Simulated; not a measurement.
# How ZnSnO3 absorbs and reflects light

Wanted: where ZnSnO3 starts to absorb, how strongly, and its refractive index.

Main program and level: unnamed code; DFT, PBE, plane-wave PAW, default files, scalar-relativistic, independent-particle optical response without local fields.

## (1) The starting structure

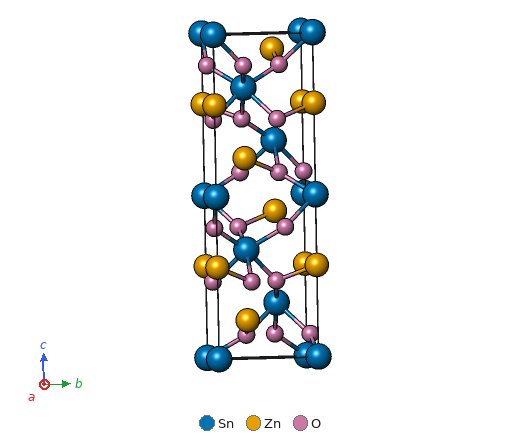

Start, viewed slightly off an axis; tin blue, zinc orange, oxygen pink. This picture shows the conventional cell, with its axes. Bonds to atoms that aren't drawn are left out. Some periodic images of atoms are drawn too.

Coordinates:

```cif
data_structure
_symmetry_space_group_name_H-M 'P 1'
_symmetry_Int_Tables_number 1
_cell_length_a 5.6591
_cell_length_b 5.6591
_cell_length_c 5.6591
_cell_angle_alpha 56.428
_cell_angle_beta 56.428
_cell_angle_gamma 56.428
_cell_volume 117.57
loop_
_atom_site_label
_atom_site_type_symbol
_atom_site_fract_x
_atom_site_fract_y
_atom_site_fract_z
_atom_site_occupancy
Sn1 Sn 0.50184 0.50184 0.50184 1
Sn2 Sn 0.00184 0.00184 0.00184 1
Zn3 Zn 0.78407 0.78407 0.78407 1
Zn4 Zn 0.28407 0.28407 0.28407 1
O5 O 0.39277 0.10711 0.71281 1
O6 O 0.71281 0.39277 0.10711 1
O7 O 0.10711 0.71281 0.39277 1
O8 O 0.21281 0.60711 0.89277 1
O9 O 0.60711 0.89277 0.21281 1
O10 O 0.89277 0.21281 0.60711 1
```

## (2) Ground state and bands

The self-consistent density comes first; it also tells whether there is a gap, which decides the occupations and the need for a Drude term.

This step: DFT, PBE, plane-wave PAW, default files, scalar-relativistic, ground state.

input.yaml

```yaml
crystal:
  lattice:
    - [2.6754450381, 1.5446689129, 4.7414820938]
    - [-2.6754450381, 1.5446689129, 4.7414820938]
    - [0.0, -3.0893378259, 4.7414820938]
  atoms:
    - { symbol: Sn, position: [0.501844, 0.501844, 0.501844] }
    - { symbol: Sn, position: [0.001844, 0.001844, 0.001844] }
    - { symbol: Zn, position: [0.784072, 0.784072, 0.784072] }
    - { symbol: Zn, position: [0.284072, 0.284072, 0.284072] }
    - { symbol: O, position: [0.392769, 0.107106, 0.712808] }
    - { symbol: O, position: [0.712808, 0.392769, 0.107106] }
    - { symbol: O, position: [0.107106, 0.712808, 0.392769] }
    - { symbol: O, position: [0.212808, 0.607106, 0.892769] }
    - { symbol: O, position: [0.607106, 0.892769, 0.212808] }
    - { symbol: O, position: [0.892769, 0.212808, 0.607106] }
kpoints:
  mp_grid: { grid: [5, 5, 5] }
  band_path:
    path:
      - [[0.0, 0.0, 0.0], [0.5, 0.0, 0.0], [0.5, 0.23742072, -0.23742072]]
      - [[0.76257928, 0.5, 0.23742072], [0.5, 0.5, 0.5], [0.0, 0.0, 0.0], [0.36871036, 0.0, -0.36871036]]
      - [[0.63128964, 0.36871036, 0.0], [0.5, 0.5, 0.0], [0.63128964, 0.63128964, 0.23742072], [0.5, 0.5, 0.5]]
      - [[0.5, 0.0, 0.0], [0.76257928, 0.36871036, 0.36871036]]
    npoints: 6
scf:
  occupations: { method: fermi_dirac, width: 0.05 }
  n_extra_bands: 14
hamiltonian:
  xc: pbe
  pseudopotentials: { kind: paw }
output:
  forces: true
  stress: true
  populations: true
  write_bands: true
```

The run is started by

```sh
$ dft run input.yaml --threads 4 --pin off --max-ram 8192MiB --backend cpu --events-out ev --progress --plain --runs-dir out
```

Numbers of over 12 decimals in the logs are rounded to 6 here.

The program printed:

```text
scf.n_extra_bands = 14 over 44 filled bands (N_el = 88.0): the run solves 58 bands
Engine: dft, x86_64-unknown-linux-gnu
Pseudopotentials: kind: paw
Pseudopotential: Sn, paw, valence charge 14, recommended cutoff 420 eV (normal), Sn.paw
Pseudopotential: Zn, paw, valence charge 12, recommended cutoff 420 eV (normal), Zn.paw
Pseudopotential: O, paw, valence charge 6, recommended cutoff 420 eV (normal), O.paw
Functional definition: PBE
  parameter kappa = 0.804
  parameter beta = 0.066725
  exchange = pbe_x(kappa = kappa, mu = beta*pi^2/3)
  correlation = pbe_c(beta = beta)
Crystal: 10 atoms, lattice volume = 117.570 Å³
Basis set: ecut = 420 eV, 2295 PW (Γ), exchange–correlation on 80×80×80 points (8 copies of the dense FFT grid, shifted against one another)
Bands: 58, of which v1, the nominal top of the filled ones, is band 44 counted from 1 (43 counted from 0)
Symmetry: 6 space group operations
Space group: R3c (ITA 161), of the structure as read, at distance tolerance 4.9e-5 Å
k-points: 19 of 125 (time reversal used)
Non-local potential: Sn, projectors of the file, l = 0: 2, l = 1: 2, l = 2: 2, l = 3: 2
Non-local potential: Zn, projectors of the file, l = 0: 2, l = 1: 2, l = 2: 3, l = 3: 1
Non-local potential: O, projectors of the file, l = 0: 2, l = 1: 2, l = 2: 1
PAW form: soft (Blöchl's): semilocal exchange-correlation on the pseudo side does not see the compensation charge
PAW one-centre angular grid: Sn, 590 points (default); XC on 64 Gauss nodes
PAW one-centre angular grid: Zn, 590 points (default); XC on 64 Gauss nodes
PAW one-centre angular grid: O, 110 points (default); XC on 64 Gauss nodes
Initial density: superposition of atomic densities (neutral atoms: chi_scale 0, normalization atom), corrected by the library's trained network
Initial wavefunctions: pseudopotential atomic-orbital guess
Functional: x = pbe(κ = 0.804, μ = 0.219515), c = pbe(β = 0.066725)
SCF iter   1: F=—  HF=-22091.227605 eV  |F-HF|=—  |Δ(HF+E_count)|=         —  Δρ=1.53e-3  dr2=1.55e-3  ethr=1.77e-3  ⟨swp⟩=6.0  Hψ=4599  notcnv=0  defer=26
preconditioner: auto → Resta (q_TF=auto, 2.600 Å⁻¹)  ε∞=4.3  [insulator: Δε(μ)=1.073 eV  Ē_g=17.580 eV  σ=0.050 eV  W_gap=1.00  n_scr=32 (ndim 8)  ℏωp=32.1 eV  f_vac=0.017  D(μ)=0.00/eV (n_scr^D=0)  ε∞_Penn≈4.3]
SCF iter   2: F=—  HF=-22091.229848 eV  |F-HF|=—  |Δ(HF+E_count)|=   2.24e-3  Δρ=7.06e-4  dr2=3.60e-4  ethr=1.77e-6  ⟨swp⟩=2.1  Hψ=2113  notcnv=0  defer=107
SCF iter   3: F=—  HF=-22091.230158 eV  |F-HF|=—  |Δ(HF+E_count)|=   3.10e-4  Δρ=2.48e-4  dr2=6.95e-5  ethr=4.09e-7  ⟨swp⟩=2.2  Hψ=1512  notcnv=0  defer=107
SCF iter   4: F=—  HF=-22091.230187 eV  |F-HF|=—  |Δ(HF+E_count)|=   2.85e-5  Δρ=1.11e-4  dr2=6.28e-6  ethr=7.90e-8  ⟨swp⟩=2.0  Hψ=1474  notcnv=0  defer=107
SCF iter   5: F=—  HF=-22091.230185 eV  |F-HF|=—  |Δ(HF+E_count)|=   1.70e-6  Δρ=3.36e-5  dr2=9.22e-7  ethr=7.13e-9  ⟨swp⟩=2.0  Hψ=1465  notcnv=0  defer=107
SCF iter   6: F=—  HF=-22091.230186 eV  |F-HF|=—  |Δ(HF+E_count)|=   5.21e-7  Δρ=1.15e-5  dr2=1.13e-7  ethr=1.05e-9  ⟨swp⟩=2.0  Hψ=1464  notcnv=0  defer=107
SCF iter   7: F=-22091.230186 eV  HF=-22091.230186 eV  |F-HF|=2.23e-9  |Δ(HF+E_count)|=   7.99e-8  Δρ=3.40e-6  dr2=1.10e-8  ethr=1.14e-10  ⟨swp⟩=9.9  Hψ=5017  notcnv=0
SCF 1 converged in 7 iterations: F = -22091.230186 eV  dr2 = 1.10e-8
  greatest PAW one-centre occupation: 0.995 electrons in one spin orbital (limit 2), on the Sn atom at site 0 (counted from 0), in its partial waves of l = 2
NSCF: frozen V_eff on 58 k-points
SCF converged after 7 iterations
Free energy (F): -22091.230186 eV
Harris-Foulkes:  -22091.230186 eV  (|F-HF|=2.23e-9)
Internal energy: -22091.230184 eV  (E = F + TS)
E sigma→0 (E₀):  -22091.230185 eV
Entropy (-TS):   -0.000002 eV (-0.000 meV/atom)
Fermi energy:    9.165328 eV
--- Per-component energies (eV) ---
  E_band       = -23.402488
  E_kinetic    = 1687.716859
  E_local      = -6573.075048  (includes V_loc(G=0)·N_el)
  E_nonlocal   = 1471.176912
  E_hartree    = 3007.133063
  E_xc         = -1472.738894
  E_vxc        = -850.937985  (∫ρ·V_xc dr)
  E_paw        = -12910.626350  (= ΣΔE_a)
  E_vpaw       = -1772.558618  (= ΣTr[D̂ρ^β])
  E_aug_tail   = 0.013809  (compensation charges beyond the density's cutoff)
  E_ewald      = -7300.830536
  E_smearing   = -0.000002  (= −TS)
  E_closure    = 0.000000  (closes the sum)
  Σ components = -22091.230186   (vs F -22091.230186, Δ=0.00e0)
--- Forces (eV/Å), atoms counted from 1 ---
  atom   1  Sn     0.00000000    -0.00000000     0.00913795
  atom   2  Sn    -0.00000000    -0.00000000     0.00913795
  atom   3  Zn    -0.00000000     0.00000000    -0.03402762
  atom   4  Zn     0.00000000     0.00000000    -0.03402762
  atom   5  O      0.03130138    -0.00888165     0.00829034
  atom   6  O     -0.00795895     0.03154862     0.00829034
  atom   7  O     -0.02334243    -0.02266697     0.00829034
  atom   8  O      0.02334243    -0.02266697     0.00829034
  atom   9  O     -0.03130138    -0.00888165     0.00829034
  atom  10  O      0.00795895     0.03154862     0.00829034
  max |Σ_I F_I| component: 3.73e-5 eV/Å
--- Stress (GPa, compression-positive) ---
       -0.878246       0.000000       0.000000
        0.000000      -0.878246      -0.000000
        0.000000      -0.000000      -0.538516
  P = ⅓ Tr σ = -0.7650 GPa (-7.650 kbar)
--- Band table (eV; the first three rows and the last of 19) ---
  k-point 0: bands = [... 40 lower, 8.0645, 8.0645, 8.5654, 8.5654, 9.6349, 14.1171, 14.5335, 15.9155, ... 10 higher]
  k-point 1: bands = [... 40 lower, 8.0414, 8.1593, 8.3884, 8.5026, 10.7315, 14.2995, 14.3627, 15.5208, ... 10 higher]
  k-point 2: bands = [... 40 lower, 7.8973, 7.9775, 8.3181, 8.3837, 12.2109, 13.4372, 14.4351, 15.1652, ... 10 higher]
  k-point 18: bands = [... 40 lower, 7.8991, 8.1652, 8.2257, 8.3048, 12.8426, 13.1768, 15.3581, 15.4019, ... 10 higher]
--- Löwdin populations: 10 sites ---
  site symbol       q [e]
     0     Sn     12.4097
     1     Sn     12.4097
     2     Zn     10.5247
     3     Zn     10.5247
     4      O      6.9288
     5      O      6.9288
     6      O      6.9288
     7      O      6.9288
     8      O      6.9288
     9      O      6.9288
  spilling = 0.006349 (of n_electrons = 88.000000)
```

Run time: 4.8 s. Hardware: 4 threads of Intel Xeon 6975P-C (Granite Rapids), shared host; peak memory 0.69 GiB.

Reading the cycles: dr2 is the Hartree energy of the density residual (eV), the measure of convergence; HF is the Harris–Foulkes estimate of the energy, which meets the free energy F at convergence.

This step gave:

- free energy: -22091.2302 eV
- Fermi energy: 9.165 eV
- gap by band count: 1.070 eV
- electrons: 88
- symmetry operations: 6
- pressure: -0.7650 GPa
- volume: 117.6 Å³
- gap on the path: 1.070 eV
- least direct gap on the path: 1.070 eV

There is a gap, 1.07 eV on the path, so no carriers' term is needed. The cell is left with a pressure of -0.8 GPa and forces up to 0.03 eV/Å, as it stands unrelaxed at this level.

The electronic bands at the labelled points (eV, zero at the Fermi level; v1 is the highest filled band, c1 the lowest empty one):

| point | v4 | v3 | v2 | v1 | c1 | c2 | c3 | c4 |
| --- | --- | --- | --- | --- | --- | --- | --- | --- |
| Γ | -1.10 | -1.10 | -0.60 | -0.60 | 0.47 | 4.95 | 5.37 | 6.75 |
| L | -1.31 | -1.31 | -0.82 | -0.82 | 3.68 | 3.68 | 5.57 | 5.57 |
| B1 | -1.21 | -1.21 | -0.83 | -0.83 | 4.14 | 4.14 | 5.80 | 5.80 |
| jump to B | -1.21 | -1.21 | -0.83 | -0.83 | 4.14 | 4.14 | 5.80 | 5.80 |
| Z | -0.86 | -0.86 | -0.86 | -0.86 | 3.50 | 3.50 | 6.31 | 6.31 |
| Γ | -1.10 | -1.10 | -0.60 | -0.60 | 0.47 | 4.95 | 5.37 | 6.75 |
| X | -1.32 | -1.20 | -0.81 | -0.78 | 3.91 | 4.17 | 5.64 | 5.92 |
| jump to Q | -1.32 | -1.20 | -0.81 | -0.78 | 3.91 | 4.17 | 5.64 | 5.92 |
| F | -1.43 | -1.25 | -0.82 | -0.75 | 3.78 | 5.00 | 5.38 | 6.59 |
| P1 | -1.47 | -1.11 | -0.90 | -0.86 | 3.99 | 4.46 | 5.67 | 6.25 |
| Z | -0.86 | -0.86 | -0.86 | -0.86 | 3.50 | 3.50 | 6.31 | 6.31 |
| jump to L | -1.31 | -1.31 | -0.82 | -0.82 | 3.68 | 3.68 | 5.57 | 5.57 |
| P | -1.47 | -1.11 | -0.90 | -0.86 | 3.99 | 4.46 | 5.67 | 6.25 |

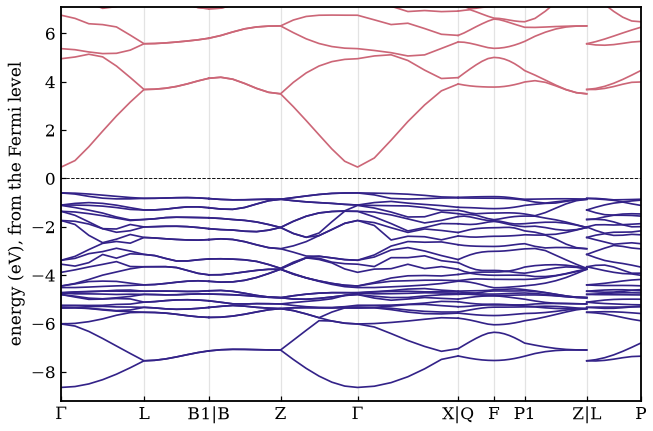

Electronic bands along the path; lines of filled and empty bands in two colours.

[end of part 1 of 2]

[Logs are printed without paths, hosts, clocks, repeated set-up lines and the standing remarks that a program may print on its own settings, such as how far it seeks lower states.]

[Hosts, paths, dates, database ids (printed as entryN), source tags and the programs' standing remarks are cut or masked in the printed files.]
